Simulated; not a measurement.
# Lattice vibrations of NaBi along high-symmetry lines

NaBi (space group P4/mmm, No. 123); a = 3.339 Å and c = 4.765 Å. The plot shows phonons computed with LDA by linear response on a 4 × 4 × 2 mesh of wavevectors (a plane-wave cutoff of 420 eV and 16 × 16 × 10 k-points), at the computed lattice constants. Acoustic and optical branches have colours of their own.

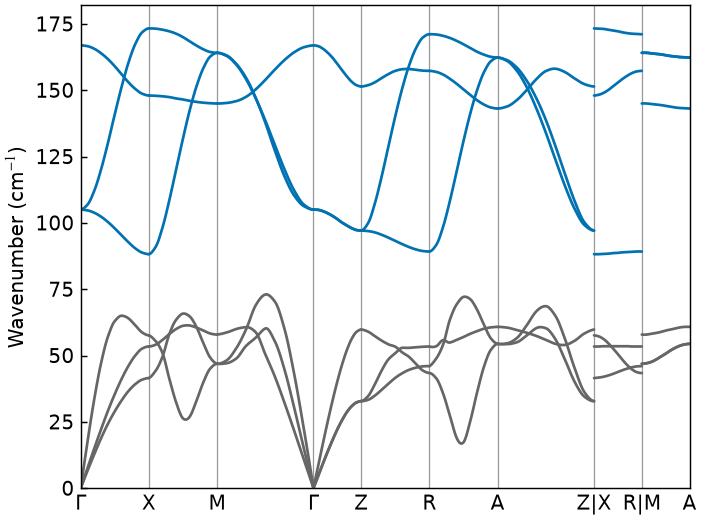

With two atoms in the primitive cell there are six branches, three of them acoustic. The highest frequency on these lines is 173 cm⁻¹, at X. A gap from 73.0 to 88.2 cm⁻¹ parts the acoustic from the optical branches on these lines. Along Γ–Z, for example, the two lowest branches coincide: they are the transverse acoustic pair, which reaches 32.8 cm⁻¹ at Z. Next to Γ, towards X, the slopes of the three acoustic branches are 1.3, 1.5 and 3.5 km/s; these are the speeds of sound in that direction.

| point | frequencies (cm⁻¹) |
| --- | --- |
| Γ | 0.0 (3×), 105 (2×), 167 |
| X | 41.5, 53.4, 57.6, 88.2, 148, 173 |
| M | 46.9 (2×), 57.9, 145, 164 (2×) |
| Z | 32.8 (2×), 59.8, 97.1 (2×), 151 |
| R | 43.4, 46.0, 53.4, 89.2, 157, 171 |
| A | 54.4 (2×), 60.8, 143, 162 (2×) |

Run time: 25 min on 4 threads of Intel Xeon at 2.50GHz (Skylake/Cascade Lake), shared host (DFPT phonons, LDA, NaBi, 2 atoms, k-mesh 16×16×10, cutoff 420 eV, q-mesh 4×4×2).
